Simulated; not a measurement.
Single-point calculation, with input and output: GeH₂F (charge +1)

System: GeH₂F, charge +1.
Method: RKS wB97M-V/def2-TZVPP.

The geometry comes from this level: PBE0-D4/def2-TZVP.

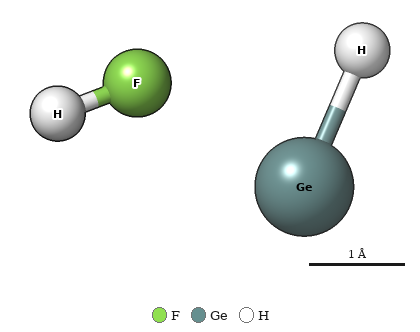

Figure 1. The input geometry (ball-and-stick view, seen at a tilt). Sticks mark near contacts.

Results in brief

| quantity | value |
| --- | --- |
| outcome | converged |
| total energy | −59256.2096 eV |
| SCF solution under orbital rotations | stable |
| hardware | 2 threads of Arm Neoverse V1, 95 GiB of memory available, shared host |
| wall time | 3.3 s (CPU time 6.3 s) |
| peak memory | 0.2 GiB |

The input
```yaml
crystal:
  periodic: [false, false, false]
  atoms:
    - {symbol: F, position_ang: [-1.138424, -0.535894, 1.133656]}
    - {symbol: Ge, position_ang: [0.390360, 0.162460, -0.224336]}
    - {symbol: H, position_ang: [-0.816470, 0.216849, -1.245953]}
    - {symbol: H, position_ang: [-1.060738, -0.781062, 2.035155]}
basis:
  gaussian: {orbitals: def2-TZVPP}
total_charge: 1
hamiltonian: {xc: {name: wB97M-V}}
```

Launched with:
```bash
dft run in.yaml --threads 2 --pin off --events-out ev --progress --plain --max-ram 4352MiB
```

Log
```
Functional definition: wB97M-V
  name "wB97M-V"
  cite "Mardirossian & Head-Gordon, J. Chem. Phys. 144, 214110 (2016) doi:10.1063/1.4952647"
  cite "Becke, J. Chem. Phys. 107, 8554 (1997) doi:10.1063/1.475007"
  cite "Vydrov & Van Voorhis, J. Chem. Phys. 133, 244103 (2010) doi:10.1063/1.3521275"
  # Of w^i u^j: cxij and so on, Table III.
  parameter omega = 0.3/bohr
  parameter cx = 0.15
  parameter cx01 = 1.007
  parameter cx10 = 0.259
  parameter css00 = 0.443
  parameter css04 = -1.437
  parameter css10 = -4.535
  parameter css20 = -3.390
  parameter css43 = 4.278
  parameter cos00 = 1.000
  parameter cos10 = 1.358
  parameter cos20 = 2.924
  parameter cos21 = -8.812
  parameter cos60 = -1.390
  parameter cos61 = 9.142
  parameter b = 6.0
  parameter c = 0.01
  gx(w, u) = 1 - cx + cx01*u + cx10*w
  gss(w, u) = css00 + css04*u^4 + css10*w + css20*w^2 + css43*w^4*u^3
  gos(w, u) = cos00 + cos10*w + (cos20 + cos21*u)*w^2 + (cos60 + cos61*u)*w^6
  exchange = spin_sum(e_x_unif_sr(omega)*gx(b97_w, b97_u_x)) + cx*exact_x_sr(omega) + exact_x_lr(omega)
  correlation = spin_sum(e_c_pw_mod_same_spin*gss(b97_w, b97_u_same))
      + integral(e_c_pw_mod_opposite_spin*gos(b97_w_opposite, b97_u_opposite)) + vv10(b, c)
660 factors; their error is unknown
132 factors; integrals over basis functions are off by at most 4.6e-5 eV
mean field evaluation 1: about -59247.8240 eV, gradient 7.7e1 eV
mean field evaluation 2: about -59242.9644 eV, gradient 9.8e1 eV
mean field evaluation 4: about -59256.0369 eV, gradient 7.3e-1 eV
mean field evaluation 8: about -59256.0429 eV, gradient 4.9e-2 eV
mean field evaluation 16: about -59256.2096 eV, gradient 2.3e-5 eV
mean field -59256.20958247 eV, -2177.6255368543 hartree, gradient 2.3e-5 eV, S^2 0.000000; 0 other end points of the search recorded, 0 dependent functions left out
reference -59256.20961508 eV, -2177.6255380527 hartree; 21, 21 occupied and 86, 86 virtual orbitals, 660 factors
Total energy: -59256.20961508 eV, -2177.6255380527 hartree
```
